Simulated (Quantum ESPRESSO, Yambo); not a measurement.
# SiO2 (Quartz): the gap under hydrostatic strain, part 2 of 2

Does LDA give the same change of gap under hydrostatic strain as G0W0? The case is SiO2 (Quartz).

Quantum ESPRESSO 7.5 and Yambo 5.3.0; LDA and many-body steps on it, plane waves. Known limits of the many-body steps: not at the basis limit; coarse k mesh.

So far. Step 6 (G0W0, strain -1 %): The gap on the mesh goes from 6.01 eV to 9.08 eV, a correction of +3.08 eV.

## (7) G0W0, strain +1 %

Level of this step: G0W0 on LDA, plane waves, norm-conserving pseudopotentials (Yambo).

The cell differs from the one that the last finished run ended in (a 4.867 → 4.965 Å, b 4.867 → 4.965 Å, c 5.355 → 5.463 Å).

Input file gw3.in:

```
HF_and_locXC
gw0
dyson
ppa
em1d
rim_cut
RandQpts= 1000000
RandGvec= 1 RL
EXXRLvcs= 72 Ry
VXCRLvcs= 288 Ry
Chimod= "HARTREE"
% BndsRnXp
 1 | 281 |
%
NGsBlkXp= 599 RL
% LongDrXp
 1 | 1 | 1 |
%
% GbndRnge
 1 | 281 |
%
DysSolver= "n"
ExtendOut
PPAPntXp= 27.21138 eV
% QPkrange
 5 | 5 | 23 | 26 |
 1 | 1 | 23 | 26 |
%
```

Command:

```sh
> OMP_NUM_THREADS=2 mpirun -n 2 yambo -F gw3.in -J gw3 -C gw3 > gw3.log
```

Output:

```text
 Yambo, version 5.3.0

 [02] CORE Variables Setup
 =========================

  [... cell, symmetries and grids as in the set-up ...]

  [02.05] Energies & Occupations
  ==============================

  [X] === General ===
  [X] Electronic Temperature                        :  0.000000  0.000000 [eV K]
  [X] Bosonic    Temperature                        :  0.000000  0.000000 [eV K]
  [X] Finite Temperature mode                       : no
  [X] El. density                                   :  0.41156E+24 [cm-3]
[...]
Sx RL components                                 :   8115

   QP @ state[ 1 ] K range                          :  1  1
   QP @ state[ 1 ] b range                          :  23  26
   QP @ state[ 2 ] K range                          :   5   5
   QP @ state[ 2 ] b range                          :  23  26
   GF energies kind                                 : Slater exchange(X)+Perdew & Wang(C)
   GF WF`s kind                                     : Slater exchange(X)+Perdew & Wang(C)
   Xs energies kind                                 : Slater exchange(X)+Perdew & Wang(C)
   Xs WF`s kind                                     : Slater exchange(X)+Perdew & Wang(C)

 [11] Game Over & Game summary
```

Numbers from this step:

- G0W0 gap on the points computed: 8.606 eV
- starting gap on the mesh: 5.587 eV
- k of the valence top: 0.3333, 0.3333, 0
- k of the conduction bottom: 0, 0, 0
- least direct G0W0 gap on the computed points: 8.961 eV

The gap on the mesh goes from 5.59 eV to 8.61 eV, a correction of +3.02 eV.

Again on this cell's own states.

## (8) G0W0, strain -2 %

The cell differs from the one that the last finished run ended in (a 4.965 → 4.817 Å, b 4.965 → 4.817 Å, c 5.463 → 5.301 Å).

gw4.in is the same as gw3.in of step 7.

Command:

```sh
> OMP_NUM_THREADS=2 mpirun -n 2 yambo -F gw4.in -J gw4 -C gw4 > gw4.log
```

Output:

```text
 Yambo, version 5.3.0

 [02] CORE Variables Setup
 =========================

  [... cell, symmetries and grids as in the set-up ...]

  [02.05] Energies & Occupations
  ==============================

  [X] === General ===
  [X] Electronic Temperature                        :  0.000000  0.000000 [eV K]
  [X] Bosonic    Temperature                        :  0.000000  0.000000 [eV K]
  [X] Finite Temperature mode                       : no
  [X] El. density                                   :  0.45053E+24 [cm-3]
[...]
Sx RL components                                 :   7479

   QP @ state[ 1 ] K range                          :  1  1
   QP @ state[ 1 ] b range                          :  23  26
   QP @ state[ 2 ] K range                          :   5   5
   QP @ state[ 2 ] b range                          :  23  26
   GF energies kind                                 : Slater exchange(X)+Perdew & Wang(C)
   GF WF`s kind                                     : Slater exchange(X)+Perdew & Wang(C)
   Xs energies kind                                 : Slater exchange(X)+Perdew & Wang(C)
   Xs WF`s kind                                     : Slater exchange(X)+Perdew & Wang(C)

 [11] Game Over & Game summary
```

Numbers from this step:

* G0W0 gap on the points computed: 9.306 eV
* starting gap on the mesh: 6.199 eV
* k of the valence top: 0.3333, 0.3333, 0
* k of the conduction bottom: 0, 0, 0
* least direct G0W0 gap on the computed points: 9.713 eV

The gap on the mesh goes from 6.20 eV to 9.31 eV, a correction of +3.11 eV.

Again on this cell's own states.

## (9) G0W0, strain +2 %

The cell differs from the one that the last finished run ended in (a 4.817 → 5.014 Å, b 4.817 → 5.014 Å, c 5.301 → 5.517 Å).

gw5.in is the same as gw4.in of step 8.

Command:

```sh
> OMP_NUM_THREADS=2 mpirun -n 2 yambo -F gw5.in -J gw5 -C gw5 > gw5.log
```

Output:

```text
 Yambo, version 5.3.0

 [02] CORE Variables Setup
 =========================

  [... cell, symmetries and grids as in the set-up ...]

  [02.05] Energies & Occupations
  ==============================

  [X] === General ===
  [X] Electronic Temperature                        :  0.000000  0.000000 [eV K]
  [X] Bosonic    Temperature                        :  0.000000  0.000000 [eV K]
  [X] Finite Temperature mode                       : no
  [X] El. density                                   :  0.39957E+24 [cm-3]
[...]
Sx RL components                                 :   8315

   QP @ state[ 1 ] K range                          :  1  1
   QP @ state[ 1 ] b range                          :  23  26
   QP @ state[ 2 ] K range                          :   5   5
   QP @ state[ 2 ] b range                          :  23  26
   GF energies kind                                 : Slater exchange(X)+Perdew & Wang(C)
   GF WF`s kind                                     : Slater exchange(X)+Perdew & Wang(C)
   Xs energies kind                                 : Slater exchange(X)+Perdew & Wang(C)
   Xs WF`s kind                                     : Slater exchange(X)+Perdew & Wang(C)

 [11] Game Over & Game summary
```

Numbers from this step:

```
G0W0 gap on the points computed              : 8.349 eV
starting gap on the mesh                     : 5.361 eV
k of the valence top                         : 0.3333, 0.3333, 0
k of the conduction bottom                   : 0, 0, 0
least direct G0W0 gap on the computed points : 8.689 eV
```

The gap on the mesh goes from 5.36 eV to 8.35 eV, a correction of +2.99 eV.

Again on this cell's own states.

## (10) The series

One mesh (3×3×2), Godby-Needs plasmon pole, 281 bands in every cell; hydrostatic strain per length. Fractional positions are the same in all cells, though this structure has free coordinates, so these are clamped-ion slopes.

```tsv
strain (%)	LDA gap (eV)	G0W0 gap (eV)	least direct G0W0 gap (eV)	G0W0 edges
-2	6.199	9.306	9.713	(0.333, 0.333, 0.000) to Γ
-1	6.005	9.080	9.469	(0.333, 0.333, 0.000) to Γ
+0	5.801	8.849	9.221	(0.333, 0.333, 0.000) to Γ
+1	5.587	8.606	8.961	(0.333, 0.333, 0.000) to Γ
+2	5.361	8.349	8.689	(0.333, 0.333, 0.000) to Γ
```

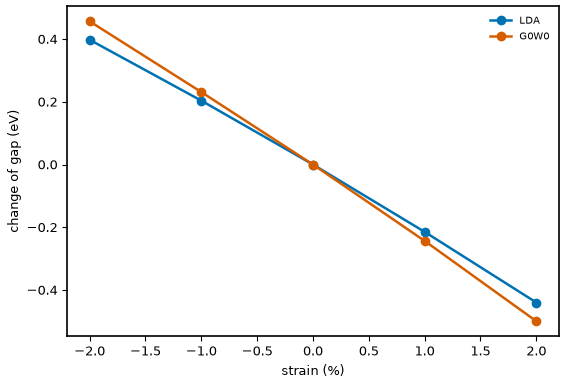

The change of gap against strain.

## (11) Outcome

| Property | Result |
| --- | --- |
| slope under compression | −199 (LDA) and −228 (G0W0) meV per % |
| slope under tension | −220 (LDA) and −250 (G0W0) meV per % |
| ions | clamped: fractional positions held |
| GW settings, unstrained cell | 3×3×2 mesh, 281 bands |
| known limits | not at the basis limit; coarse k mesh |

On the side of compression the slopes of gap against strain are −199 (LDA) and −228 (G0W0) meV per %. On the side of tension the slopes of gap against strain are −220 (LDA) and −250 (G0W0) meV per %. One line through all points gives volume deformation potentials of -6.98 eV (LDA) and -7.96 eV (G0W0). Gaps are read on the mesh, so a valley between its points is missed. Bands and cutoff are finite, so the gap is not at the basis limit. The miss can reach some tenths of an eV and take either sign; the mesh is an error of its own. In the G0W0 run levels were corrected at 2 k points alone, so a gap called «on the mesh» is the least over those, and an edge elsewhere would be missed. The 3×3×2 mesh is coarse for this cell, which bears on the long-range parts of exchange and screening.

[Paths, hosts, dates, memory and timing lines, banners, echoed tables and standing remarks are left out of the program output.]

[Logs are printed without paths, hosts, clocks, repeated set-up lines and the standing remarks that a program may print on its own settings, such as how far it seeks lower states.]

[Runs of the session that timed out or met a known fault of the program may be left out.]

[Hosts, paths, dates, database ids (printed as entryN), source tags and the programs' standing remarks are cut or masked in the printed files.]
